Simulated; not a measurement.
# C vacancy in SiC: how the atoms around it move

A C vacancy in SiC, a crystal with space group P6₃mc: charge state −1, in a supercell of 107 atoms whose total spin moment was set to 1 μB. The atoms were relaxed with r²SCAN.

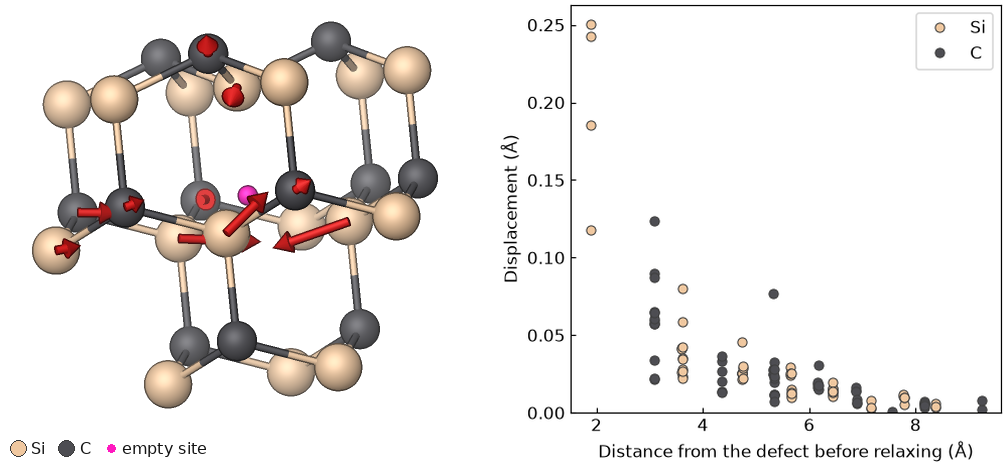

Left: the surroundings of the defect before relaxing, with arrows 6 times as long as the displacements. Right: how far each atom moves.

The nearest neighbours of the empty site are four Si. Their distance from it shrinks from 1.89 to 1.78 Å on average. They don't all do so alike: afterwards they lie between 1.72 and 1.84 Å away. Most of their motion is sideways: the closest two of them approach each other from 3.08 to 2.63 Å. The largest displacement is 0.25 Å; beyond 4.6 Å, half the shortest distance between a defect and its periodic image, no atom moves by more than 0.08 Å.

The run (relaxation of atoms, r2SCAN, spin-polarised, Si54C53, 107 atoms, charge -1, k-mesh 1×1×1, cutoff 500 eV) took 26 min on 8 threads of Arm Neoverse N1, shared host.
